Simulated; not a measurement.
# Density of states of GeSe by LDA and r²SCAN

GeSe, orthorhombic, space group Pnma (No. 62); a = 10.790 Å, b = 3.820 Å and c = 4.380 Å. The same cell was run with LDA and r²SCAN. Each set counts from its own valence-band top. Curves are smoothed (Gaussian, σ = 0.1 eV).

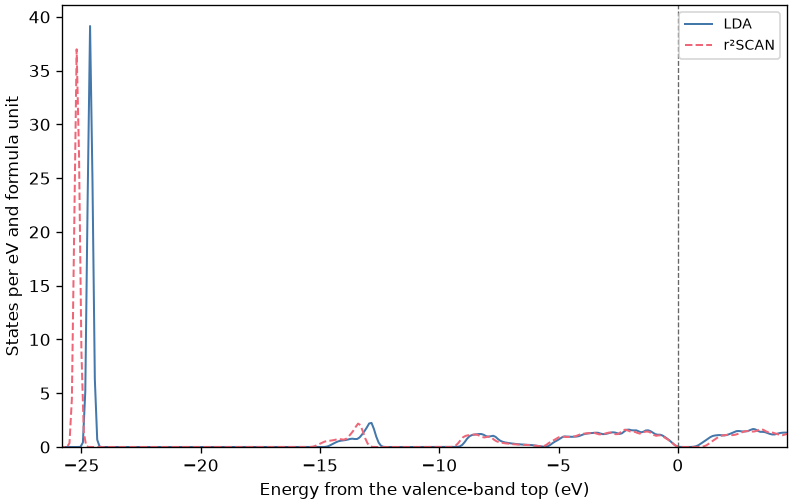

Means are taken over the group of filled bands that holds most of a shell.

| level | gap (eV) | mean energy of filled Ge 3d (eV) | mean energy of filled Se 4s (eV) | mean energy of filled Se 4p (eV) |
| --- | --- | --- | --- | --- |
| LDA | 0.58 | −24.63 | −13.24 | −2.58 |
| r²SCAN | 0.85 | −25.18 | −13.75 | −2.72 |

The gap is 0.27 eV wider with r²SCAN. Counted from the valence-band top, the filled Ge 3d states lie at −24.63 eV on average with LDA and at −25.18 eV with r²SCAN.

Values given without a source come from calculations.

What the underlying runs cost (SCF, bands and DOS, GeSe, 8 atoms, k-mesh 2×6×6, dense mesh 4×12×10), all on 4 threads of Arm Neoverse V2, shared host:

| level | cutoff | wall time |
| --- | --- | --- |
| LDA | 420 eV | 38 s |
| r2SCAN | 500 eV | 59 s |
